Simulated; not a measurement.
NbRh: geometry relaxation (part 1 of 2)

The run: geometry relaxation of NbRh (Pmma, 4 atoms in the cell). Method and program: DFT r2SCAN, scalar-relativistic, plane waves, PAW, no spin polarisation.

The structure derives from an entry of the Crystallography Open Database.

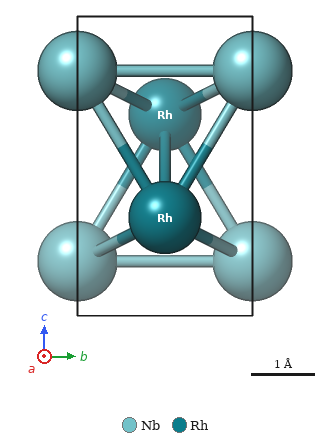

Figure 1. The input geometry (ball-and-stick view of the cell of the calculation, along the a axis). An atom can appear more than once, as a periodic image. Near neighbours in the periodic cell (some may lie outside the picture): Nb has 4 Nb at 2.81 to 2.85 Å and 8 Rh at 2.74 to 2.83 Å; Rh has 8 Nb at 2.74 to 2.83 Å and 4 Rh at 2.80 to 2.81 Å.

### Summary

| quantity | value |
| --- | --- |
| outcome | converged |
| space group (tolerance 0.01 Å) | Pmma (51) |
| electrons treated | 60 |
| free energy | −21959.4644 eV |
| Fermi energy | 20.949 eV |
| gap on the k-point mesh | none (metallic) |
| pressure | 7.63 GPa |
| final volume | 61.00 Å³ |
| largest force (length of the vector) at the end | 0.006 eV/Å |
| final cell | a = 4.523 Å, b = 2.787 Å, c = 4.839 Å, α = 90.00°, β = 90.00°, γ = 90.00° |
| hardware | 4 threads of Arm Neoverse V1, 24 GiB of memory available, shared host |
| wall time | 70 s (CPU time 4.6 min) |
| peak memory | 0.78 GiB |

### Remarks

The cell is under a pressure of 7.6 GPa at this level, so it is not at its equilibrium volume.

### The input
```yaml
crystal:
  lattice:
    - [4.50999958, 0.0, 0.0]
    - [0.0, 2.812999738, 0.0]
    - [0.0, 0.0, 4.8079995523]
  atoms:
    - { symbol: Nb, position: [0.25, 0.0, 0.182] }
    - { symbol: Nb, position: [0.75, 0.0, 0.818] }
    - { symbol: Rh, position: [0.25, 0.5, 0.672] }
    - { symbol: Rh, position: [0.75, 0.5, 0.328] }
basis:
  ecutwfc: 500
  ecutrho_ratio: 4
kpoints:
  mp_grid: { grid: [8, 12, 8] }
hamiltonian:
  xc: r2scan
scf:
  occupations: { method: gaussian, width: 0.05 }
output:
  forces: true
  stress: true
  eigenvalues: true
relax:
  f_tol: 0.02
  max_steps: 40
  cell: { stress_tol: 0.2, fix: [volume] }
```

Command:
```bash
dft run input.yaml --threads 4 --pin off --max-ram 9216MiB --backend cpu --events-out ev --progress --plain --runs-dir out
```

### Output
```
Engine: dft, aarch64-unknown-linux-gnu
Pseudopotentials: kind: paw
Pseudopotential: Nb, paw, valence charge 13, recommended cutoff 500 eV (meta_gga), Nb.paw
Pseudopotential: Rh, paw, valence charge 17, recommended cutoff 500 eV (meta_gga), Rh.paw
Functional definition: r2SCAN
  parameter k0 = 0.174
  parameter k1 = 0.065
  parameter a1 = 4.9479
  exchange = r2scan_x(k0 = k0, k1 = k1, a1 = a1)
  correlation = r2scan_c
Crystal: 4 atoms, lattice volume = 60.997 Å³
Basis set: ecut = 500 eV, 1555 PW (Γ), exchange–correlation on 144×96×144 points (64 copies of the dense FFT grid, shifted against one another)
Bands: 36, of which v1, the nominal top of the filled ones, is band 30 counted from 1 (29 counted from 0)
Symmetry: 8 space group operations
Space group: Pmma (ITA 51), of the structure as read, at distance tolerance 3.9e-5 Å
k-points: 175 of 768
Non-local potential: Nb, projectors of the file, l = 0: 3, l = 1: 2, l = 2: 2, l = 3: 1
Non-local potential: Rh, projectors of the file, l = 0: 3, l = 1: 2, l = 2: 2, l = 3: 1
PAW form: soft (Blöchl's): semilocal exchange-correlation on the pseudo side does not see the compensation charge
PAW frozen core: Nb, regenerated for the run's functional (the file was generated under x = pbe(κ = 0.804, μ = 0.2195149727645171), c = pbe(β = 0.06672455060314922))
PAW frozen core: Rh, regenerated for the run's functional (the file was generated under x = pbe(κ = 0.804, μ = 0.2195149727645171), c = pbe(β = 0.06672455060314922))
PAW one-centre angular grid: Nb, 590 points (default); XC on 160 Gauss nodes
PAW one-centre angular grid: Rh, 590 points (default); XC on 160 Gauss nodes
Initial density: superposition of atomic densities (neutral atoms: chi_scale 0, normalization atom), corrected by the library's trained network
Initial wavefunctions: pseudopotential atomic-orbital guess
Functional: x = r2scan, c = r2scan; τ floored in thin density (d = 2e-4 eV/Å³)
SCF iter   1: F=—  HF=-21959.418747 eV  |F-HF|=—  |Δ(HF+E_count)|=         —  Δρ=2.56e-2  dr2=8.00e-1  dr2_τ=7.64e-2  ethr=1.77e-3  ⟨swp⟩=5.5  Hψ=21469  notcnv=0
preconditioner: auto → Kerker (q_TF=auto, 2.721 Å⁻¹)  [metal: Δε(μ)=0.002 eV  Ē_g=5.066 eV  σ=0.050 eV  W_gap=0.02  n_scr=20 (ndim 8)  ℏωp=25.2 eV  f_vac=0.000  D(μ)=5.54/eV (n_scr^D=68)]
SCF iter   2: F=—  HF=-21959.350825 eV  |F-HF|=—  |Δ(HF+E_count)|=   6.79e-2  Δρ=1.44e-2  dr2=1.11e-1  dr2_τ=5.30e-2  ethr=1.33e-3  ⟨swp⟩=2.0  Hψ=8488  notcnv=0  defer=217
SCF iter   3: F=—  HF=-21959.351335 eV  |F-HF|=—  |Δ(HF+E_count)|=   5.10e-4  Δρ=5.63e-3  dr2=1.09e-2  dr2_τ=4.32e-4  ethr=1.85e-4  ⟨swp⟩=2.0  Hψ=9065  notcnv=0  defer=217
SCF iter   4: F=—  HF=-21959.352402 eV  |F-HF|=—  |Δ(HF+E_count)|=   1.07e-3  Δρ=9.52e-4  dr2=3.80e-4  dr2_τ=5.15e-5  ethr=1.81e-5  ⟨swp⟩=2.3  Hψ=9401  notcnv=0  defer=217
SCF iter   5: F=—  HF=-21959.352509 eV  |F-HF|=—  |Δ(HF+E_count)|=   1.07e-4  Δρ=4.40e-4  dr2=2.07e-4  dr2_τ=2.14e-5  ethr=6.33e-7  ⟨swp⟩=2.1  Hψ=10801  notcnv=0  defer=217
SCF iter   6: F=—  HF=-21959.352504 eV  |F-HF|=—  |Δ(HF+E_count)|=   5.01e-6  Δρ=9.90e-5  dr2=9.83e-6  dr2_τ=1.43e-7  ethr=3.46e-7  ⟨swp⟩=1.6  Hψ=6485  notcnv=0  defer=217
SCF iter   7: F=—  HF=-21959.352507 eV  |F-HF|=—  |Δ(HF+E_count)|=   2.37e-6  Δρ=1.67e-5  dr2=1.48e-7  dr2_τ=1.15e-8  ethr=1.64e-8  ⟨swp⟩=2.0  Hψ=7776  notcnv=0  defer=217
SCF iter   8: F=-21959.352507 eV  HF=-21959.352507 eV  |F-HF|=6.24e-9  |Δ(HF+E_count)|=   1.23e-7  Δρ=5.55e-6  dr2=2.25e-8  dr2_τ=1.40e-9  ethr=1.67e-10  ⟨swp⟩=7.4  Hψ=22315  notcnv=0
SCF 1 converged in 8 iterations: F = -21959.352507 eV  dr2 = 2.25e-8
  greatest PAW one-centre occupation: 1.000 electrons in one spin orbital (limit 2), on the Nb atom at site 1 (counted from 0), in its partial waves of l = 0
relax step   1: F+E_penalty+E_count = -21959.35250663 eV  Δ(F+E_penalty+E_count) = +0.000e0 eV  max|allowed force component| = 7.587e-1 eV/Å  Δτ_max = 0.0000 Å  P = +6.444 GPa  Ω = 60.997 Å³  fix = [volume]  reactions: volume +6.444 GPa  (8 SCF iters, dr2 threshold 1.00e-7 eV, accepted)
Basis set: ecut = 500 eV, 1547 PW (Γ), exchange–correlation on 144×96×144 points (64 copies of the dense FFT grid, shifted against one another)
Initial density: handed on by an earlier stage of this run
Initial wavefunctions: those handed on with the density
iter 1 solved again at ethr=1.10e-3 eV; its pass at ethr=3.10e-3 eV (dr2=6.61e-1 eV) is discarded
SCF iter   1: F=—  HF=-21957.437158 eV  |F-HF|=—  |Δ(HF+E_count)|=         —  Δρ=3.59e-2  dr2=6.65e-1  dr2_τ=1.09e1  ethr=1.10e-3  ⟨swp⟩=1.0  Hψ=34139  notcnv=0
preconditioner: auto → Kerker (q_TF=auto, 2.721 Å⁻¹)  [metal: Δε(μ)=0.013 eV  Ē_g=4.994 eV  σ=0.050 eV  W_gap=0.14  n_scr=20 (ndim 8)  ℏωp=25.2 eV  f_vac=0.000  D(μ)=2.91/eV (n_scr^D=26)]
SCF iter   2: F=—  HF=-21959.377168 eV  |F-HF|=—  |Δ(HF+E_count)|=    1.94e0  Δρ=1.94e-2  dr2=2.64e-1  dr2_τ=1.09e-2  ethr=1.10e-3  ⟨swp⟩=2.1  Hψ=12620  notcnv=0
SCF iter   3: F=—  HF=-21959.355321 eV  |F-HF|=—  |Δ(HF+E_count)|=   2.18e-2  Δρ=9.16e-3  dr2=5.99e-2  dr2_τ=1.02e-2  ethr=4.40e-4  ⟨swp⟩=2.0  Hψ=10086  notcnv=0  defer=60
SCF iter   4: F=—  HF=-21959.360046 eV  |F-HF|=—  |Δ(HF+E_count)|=   4.73e-3  Δρ=5.01e-3  dr2=1.63e-2  dr2_τ=3.33e-3  ethr=9.98e-5  ⟨swp⟩=2.1  Hψ=9855  notcnv=0  defer=115
SCF iter   5: F=—  HF=-21959.359535 eV  |F-HF|=—  |Δ(HF+E_count)|=   5.11e-4  Δρ=1.94e-3  dr2=1.37e-3  dr2_τ=1.50e-4  ethr=2.72e-5  ⟨swp⟩=1.6  Hψ=7140  notcnv=0  defer=115
SCF iter   6: F=—  HF=-21959.359716 eV  |F-HF|=—  |Δ(HF+E_count)|=   1.81e-4  Δρ=6.34e-4  dr2=2.28e-4  dr2_τ=8.03e-6  ethr=2.28e-6  ⟨swp⟩=2.3  Hψ=10084  notcnv=0  defer=115
SCF iter   7: F=—  HF=-21959.359738 eV  |F-HF|=—  |Δ(HF+E_count)|=   2.29e-5  Δρ=1.09e-4  dr2=5.83e-6  dr2_τ=4.87e-7  ethr=3.79e-7  ⟨swp⟩=2.0  Hψ=8691  notcnv=0  defer=115
SCF iter   8: F=-21959.359741 eV  HF=-21959.359741 eV  |F-HF|=1.30e-8  |Δ(HF+E_count)|=   2.45e-6  Δρ=2.32e-5  dr2=2.22e-7  dr2_τ=2.17e-8  ethr=6.67e-10  ⟨swp⟩=6.3  Hψ=29810  notcnv=0
SCF 2 converged in 8 iterations: F = -21959.359741 eV  dr2 = 2.22e-7
relax step   2: F+E_penalty+E_count = -21959.35974090 eV  Δ(F+E_penalty+E_count) = -7.234e-3 eV  max|allowed force component| = 7.100e-1 eV/Å  Δτ_max = 0.1545 Å  P = +9.273 GPa  Ω = 60.997 Å³  fix = [volume]  reactions: volume +9.273 GPa  (8 SCF iters, dr2 threshold 4.00e-7 eV, accepted)
Basis set: ecut = 500 eV, 1563 PW (Γ), exchange–correlation on 144×96×144 points (64 copies of the dense FFT grid, shifted against one another)
iter 1 solved again at ethr=4.50e-4 eV; its pass at ethr=3.10e-3 eV (dr2=2.70e-1 eV) is discarded
SCF iter   1: F=—  HF=-21958.558806 eV  |F-HF|=—  |Δ(HF+E_count)|=         —  Δρ=1.98e-2  dr2=2.75e-1  dr2_τ=2.60e0  ethr=4.50e-4  ⟨swp⟩=1.0  Hψ=29915  notcnv=0
preconditioner: auto → Kerker (q_TF=auto, 2.721 Å⁻¹)  [metal: Δε(μ)=0.009 eV  Ē_g=4.913 eV  σ=0.050 eV  W_gap=0.10  n_scr=20 (ndim 8)  ℏωp=25.2 eV  f_vac=0.000  D(μ)=5.00/eV (n_scr^D=66)]
SCF iter   2: F=—  HF=-21959.467483 eV  |F-HF|=—  |Δ(HF+E_count)|=   9.09e-1  Δρ=1.09e-2  dr2=8.05e-2  dr2_τ=1.13e-2  ethr=4.50e-4  ⟨swp⟩=2.2  Hψ=12463  notcnv=0  defer=1
SCF iter   3: F=—  HF=-21959.462932 eV  |F-HF|=—  |Δ(HF+E_count)|=   4.55e-3  Δρ=6.37e-3  dr2=2.48e-2  dr2_τ=2.85e-3  ethr=1.34e-4  ⟨swp⟩=2.1  Hψ=8898  notcnv=0  defer=29
SCF iter   4: F=—  HF=-21959.463862 eV  |F-HF|=—  |Δ(HF+E_count)|=   9.30e-4  Δρ=2.28e-3  dr2=1.67e-3  dr2_τ=4.83e-4  ethr=4.14e-5  ⟨swp⟩=2.0  Hψ=9708  notcnv=0  defer=32
SCF iter   5: F=—  HF=-21959.464133 eV  |F-HF|=—  |Δ(HF+E_count)|=   2.72e-4  Δρ=8.38e-4  dr2=2.26e-4  dr2_τ=3.12e-5  ethr=2.78e-6  ⟨swp⟩=2.1  Hψ=9442  notcnv=0  defer=32
SCF iter   6: F=—  HF=-21959.464215 eV  |F-HF|=—  |Δ(HF+E_count)|=   8.17e-5  Δρ=2.56e-4  dr2=2.91e-5  dr2_τ=2.62e-6  ethr=3.76e-7  ⟨swp⟩=2.5  Hψ=11147  notcnv=0  defer=32
SCF iter   7: F=—  HF=-21959.464230 eV  |F-HF|=—  |Δ(HF+E_count)|=   1.50e-5  Δρ=4.91e-5  dr2=1.57e-6  dr2_τ=1.45e-7  ethr=4.85e-8  ⟨swp⟩=2.0  Hψ=10273  notcnv=0  defer=32
SCF iter   8: F=-21959.464230 eV  HF=-21959.464230 eV  |F-HF|=2.34e-7  |Δ(HF+E_count)|=   1.94e-7  Δρ=2.20e-5  dr2=3.84e-7  dr2_τ=2.18e-8  ethr=6.67e-10  ⟨swp⟩=6.3  Hψ=25782  notcnv=0
the search or the solves at the SCF's close seem to have found levels that the self-consistency loop had missed (the run counts 1). By its estimate they hold under 1e-12 electrons; where the run keeps them, the occupations were computed again with them
SCF 3 converged in 8 iterations: F = -21959.464230 eV  dr2 = 3.84e-7
relax step   3: F+E_penalty+E_count = -21959.46423012 eV  Δ(F+E_penalty+E_count) = -1.045e-1 eV  max|allowed force component| = 2.949e-2 eV/Å  Δτ_max = 0.0746 Å  P = +7.591 GPa  Ω = 60.997 Å³  energy of the carried Pulay correction = +9.553e-18 eV  fix = [volume]  reactions: volume +7.591 GPa  (8 SCF iters, dr2 threshold 4.00e-7 eV, accepted)
iter 1 solved again at ethr=3.90e-7 eV; its pass at ethr=3.10e-3 eV (dr2=2.34e-4 eV) is discarded
SCF iter   1: F=—  HF=-21959.463812 eV  |F-HF|=—  |Δ(HF+E_count)|=         —  Δρ=4.18e-4  dr2=2.33e-4  dr2_τ=9.98e-4  ethr=3.90e-7  ⟨swp⟩=2.3  Hψ=25121  notcnv=0
preconditioner: auto → Kerker (q_TF=auto, 2.721 Å⁻¹)  [metal: Δε(μ)=0.015 eV  Ē_g=4.964 eV  σ=0.050 eV  W_gap=0.16  n_scr=20 (ndim 8)  ℏωp=25.2 eV  f_vac=0.000  D(μ)=3.94/eV (n_scr^D=38)]
SCF iter   2: F=—  HF=-21959.464323 eV  |F-HF|=—  |Δ(HF+E_count)|=   5.11e-4  Δρ=2.41e-4  dr2=4.41e-5  dr2_τ=6.53e-6  ethr=3.89e-7  ⟨swp⟩=2.0  Hψ=11192  notcnv=0
SCF iter   3: F=—  HF=-21959.464319 eV  |F-HF|=—  |Δ(HF+E_count)|=   3.48e-6  Δρ=1.31e-4  dr2=1.88e-5  dr2_τ=1.28e-6  ethr=7.36e-8  ⟨swp⟩=2.4  Hψ=8166  notcnv=0
SCF iter   4: F=—  HF=-21959.464319 eV  |F-HF|=—  |Δ(HF+E_count)|=   5.62e-7  Δρ=4.31e-5  dr2=8.18e-7  dr2_τ=1.12e-7  ethr=3.14e-8  ⟨swp⟩=2.0  Hψ=8639  notcnv=0
SCF iter   5: F=—  HF=-21959.464319 eV  |F-HF|=—  |Δ(HF+E_count)|=   8.00e-9  Δρ=1.22e-5  dr2=9.77e-8  dr2_τ=9.76e-9  ethr=1.36e-9  ⟨swp⟩=2.1  Hψ=8723  notcnv=0
SCF iter   6: F=-21959.464319 eV  HF=-21959.464319 eV  |F-HF|=3.09e-10  |Δ(HF+E_count)|=   3.89e-9  Δρ=5.09e-6  dr2=9.49e-9  dr2_τ=1.28e-9  ethr=9.06e-11  ⟨swp⟩=4.1  Hψ=20152  notcnv=0
SCF 4 converged in 6 iterations: F = -21959.464319 eV  dr2 = 9.49e-9
relax step   4: F+E_penalty+E_count = -21959.46431877 eV  Δ(F+E_penalty+E_count) = -8.865e-5 eV  max|allowed force component| = 5.913e-3 eV/Å  Δτ_max = 0.0022 Å  P = +7.631 GPa  Ω = 60.997 Å³  energy of the carried Pulay correction = +1.911e-17 eV  fix = [volume]  reactions: volume +7.631 GPa  (6 SCF iters, dr2 threshold 5.43e-8 eV, accepted)
Initial wavefunctions: pseudopotential atomic-orbital guess (no wavefunctions were taken with the density)
iter 1 solved again at ethr=1.45e-7 eV; its pass at ethr=3.10e-3 eV (dr2=8.70e-5 eV) is discarded
SCF iter   1: F=—  HF=-21959.463993 eV  |F-HF|=—  |Δ(HF+E_count)|=         —  Δρ=3.64e-4  dr2=1.51e-6  dr2_τ=6.43e-7  ethr=1.45e-7  ⟨swp⟩=3.0  Hψ=36046  notcnv=0
preconditioner: auto → Kerker (q_TF=auto, 2.721 Å⁻¹)  [metal: Δε(μ)=0.001 eV  Ē_g=4.963 eV  σ=0.050 eV  W_gap=0.01  n_scr=20 (ndim 8)  ℏωp=25.2 eV  f_vac=0.000  D(μ)=3.98/eV (n_scr^D=38)]
SCF iter   2: F=—  HF=-21959.464251 eV  |F-HF|=—  |Δ(HF+E_count)|=   2.57e-4  Δρ=1.84e-4  dr2=3.92e-7  dr2_τ=6.91e-6  ethr=2.52e-9  ⟨swp⟩=2.1  Hψ=9925  notcnv=0
SCF iter   3: F=—  HF=-21959.464353 eV  |F-HF|=—  |Δ(HF+E_count)|=   1.03e-4  Δρ=9.31e-6  dr2=6.81e-8  dr2_τ=1.11e-8  ethr=6.54e-10  ⟨swp⟩=2.0  Hψ=9684  notcnv=0
SCF iter   4: F=—  HF=-21959.464353 eV  |F-HF|=—  |Δ(HF+E_count)|=   2.96e-8  Δρ=3.04e-6  dr2=2.12e-9  dr2_τ=7.02e-10  ethr=1.14e-10  ⟨swp⟩=2.0  Hψ=7056  notcnv=0
SCF iter   5: F=-21959.464353 eV  HF=-21959.464353 eV  |F-HF|=2.11e-10  |Δ(HF+E_count)|=   1.08e-8  Δρ=8.37e-7  dr2=3.79e-10  dr2_τ=6.91e-11  ethr=1.07e-12  ⟨swp⟩=4.2  Hψ=21251  notcnv=0
SCF 5 converged in 5 iterations: F = -21959.464353 eV  dr2 = 3.79e-10
relax step   5: F+E_penalty+E_count = -21959.46435312 eV  Δ(F+E_penalty+E_count) = -3.435e-5 eV  max|allowed force component| = 5.825e-3 eV/Å  Δτ_max = 0.0000 Å  P = +7.631 GPa  Ω = 60.997 Å³  fix = [volume]  reactions: volume +7.631 GPa  stress off target by 5.49e-2 GPa on what of the cell is left free  SCF on the basis re-selected at this cell (its energy is not comparable with the rows above)  (5 SCF iters)
```
